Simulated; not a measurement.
# V_O in ZnO: formation energy and charge states

An O vacancy (V_O) in ZnO (P6₃mc), in a supercell of 72 atoms, by r²SCAN. Formation energies are given under Zn-rich conditions. The solid line is the lowest formation energy, dotted lines continue each charge state, and the slope is the charge.

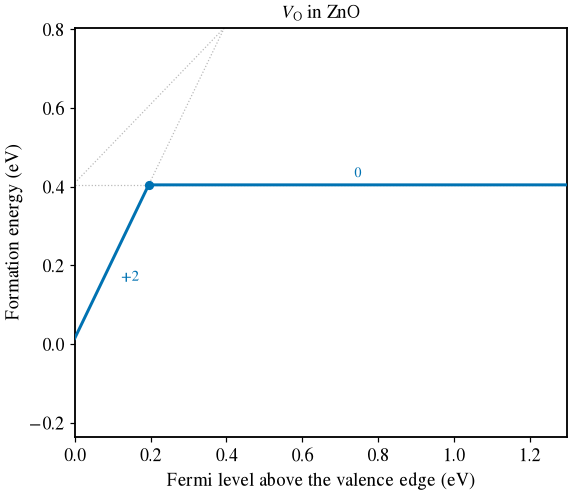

**Which charge state is the lowest with the Fermi level 0.3 eV above the valence edge, and what does the defect cost there?** 0, at 0.40 eV.

**Where is the level ε(+2/0)?** 0.20 eV above the valence edge, which is 1.10 eV below the conduction edge.

**Does it act as a donor or an acceptor when the Fermi level is in the middle of the gap?** Neither: it is neutral there.

Levels within about 0.2 eV of a band edge can't be told from shallow ones in a cell of 72 atoms. Charge states from +2 to −1 were run. In charge state −1 carriers would sit in a band of the host, so it is left out. Charged states carry corrections for the periodic images and the potential's zero, of up to 0.55 eV. The gap is 1.30 eV in r²SCAN, as a rule still less than the measured one. Compounds other than the host aren't considered in these limits.

Values given without a source come from calculations.

Measured cost of this study's runs, whether or not they are used above, all on 4 threads of Arm Neoverse V2, shared host:

| run | level | formula | atoms | charge | k-mesh | cutoff | runs | wall time |
| --- | --- | --- | --- | --- | --- | --- | --- | --- |
| relaxation of atoms | r2SCAN, spin-polarised | Zn36O35 | 71 | -1 | 1×1×1 | 500 eV | 1 | 7.2 min |
| relaxation of atoms | r2SCAN | Zn36O35 | 71 | 0 | 1×1×1 | 500 eV | 1 | 3.7 min |
| relaxation of atoms | r2SCAN, spin-polarised | Zn36O35 | 71 | +1 | 1×1×1 | 500 eV | 1 | 8.4 min |
| relaxation of atoms | r2SCAN | Zn36O35 | 71 | +2 | 1×1×1 | 500 eV | 1 | 4.3 min |
| relaxation of atoms and bands | r2SCAN | ZnO | 8 | 0 | 3×3×1 | 500 eV | 1 | 24 s |
| SCF and fields at the nuclei, from a saved state | r2SCAN, spin-polarised | Zn36O35 | 71 | -1 | 2×2×2 | 500 eV | 1 | 9 min |
| SCF, from a saved state | r2SCAN | Zn36O35 | 71 | 0 | 2×2×2 | 500 eV | 4 | 3.2 to 3.8 min each |
| SCF and fields at the nuclei, from a saved state | r2SCAN, spin-polarised | Zn36O35 | 71 | +1 | 2×2×2 | 500 eV | 1 | 8.3 min |
| SCF, from a saved state | r2SCAN | Zn36O35 | 71 | +2 | 2×2×2 | 500 eV | 1 | 3.3 min |
| SCF and bands | r2SCAN | ZnO | 8 | 0 | 6×6×2 | 500 eV | 1 | 17 s |
| place-levels (post-processing) | r2SCAN | Zn36O35 | 71 | 0 | – | – | 1 | 0.5 s |

Each time is that of one step. Some steps read the files of earlier runs, which need not all be listed here.
